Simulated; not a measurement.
## Be, mode at q = (0, 0, -0.5) of 40.0i cm⁻¹, pattern of space group no. 63: energy from the parent against largest atomic shift, fitted and tested on a withheld row

System: Be, mode at q = (0, 0, -0.5) of 40.0i cm⁻¹, pattern of space group no. 63, 2 Be in the cell. Cell as run: a = 2.159, b = 2.159, c = 3.525 Å, angles 90.0, 90.0, 109.5°, 2 atoms. From the study “Be (Im-3m, 1 atom in the cell): a soft mode frozen in”.

Method: DFT PBEsol, scalar-relativistic, plane waves, PAW. Settings shared by all rows: cutoff 420 eV, Methfessel-Paxton occupations, smearing width 0.15 eV. Each path keeps the symmetry of its pattern, so a lower phase may lie along a pattern not tried. A phonon run warned that its eigensolver left some bands unconverged in a pass.

Results; the value marked ? is withheld:

| largest atomic shift (Å) | energy from the parent (meV/atom) |
| --- | --- |
| 0 | 0.00 |
| 0.04 | -0.37 |
| 0.08 | -1.09 |
| 0.14 | ? |
| 0.22 | 1.08 |
| 0.32 | 52.59 |

**Question.** What energy from the parent should the row at largest atomic shift = 0.14 Å hold? Fit a suitable law to the other rows.

**Law.** Measured from the parent, where it is zero, the energy is expanded in even powers of the amplitude, as for a mode whose two signs are alike. In symbols, E = c2 u² + c4 u⁴ + c6 u⁶, with energy from the parent in meV/atom.

**Fit.** Least squares on 4 rows gives c2 = -189.209, c4 = 2136.45 and c6 = 46158.9.

| largest atomic shift (Å) | computed | fit | computed − fit |
| --- | --- | --- | --- |
| 0.04 | -0.37 | -0.297 | -0.073 |
| 0.08 | -1.09 | -1.111 | 0.021 |
| 0.22 | 1.08 | 1.081 | -0.001 |
| 0.32 | 52.59 | 52.590 | 0.000 |

The quadratic term is negative, so the parent is unstable along this mode; the fit's minimum lies at u = 0.157 Å, 2.67 meV/atom down.

**Prediction.** At largest atomic shift = 0.14 Å the law predicts -2.540 meV/atom. The computed value is -2.86 meV/atom, 0.320 below the prediction. The row lies between fitted rows, so this is an interpolation.

So the prediction fails: the law follows the fitted rows but not this one.

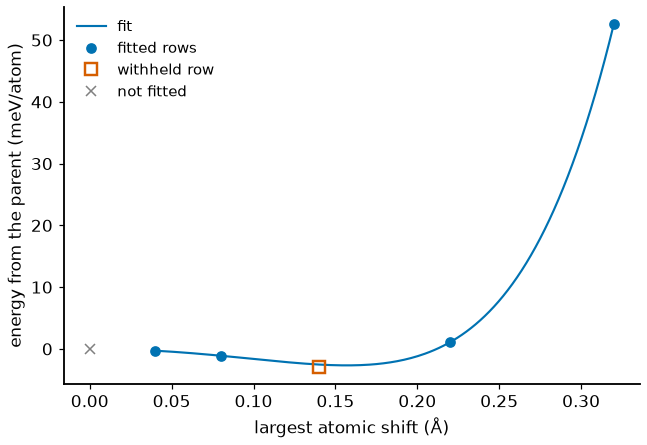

The rows, the fitted law and the withheld row.

Measured cost of this study's runs, whether or not they are used above (PBEsol, Be, cutoff 420 eV), all on 4 threads of Arm Neoverse V2, shared host:

| run | atoms | k-mesh | q-mesh | runs | wall time |
| --- | --- | --- | --- | --- | --- |
| SCF | 1 | 10×10×10 | – | 1 | 0.17 s |
| cell relaxation | 1 | 22×22×22 | – | 1 | 1.5 s |
| cell relaxation | 1 | 24×24×24 | – | 1 | 1.3 s |
| SCF | 1 | 24×24×24 | – | 3 | 0.38 to 7.1 s each |
| DFPT phonons | 1 | 24×24×24 | 6×6×6 | 3 | 1.8 min each |
| SCF | 2 | 18×18×12 | – | 7 | 0.8 to 1.9 s each |

[Hosts, paths, dates, database ids (printed as entryN), source tags and the programs' standing remarks are cut or masked in the printed files.]
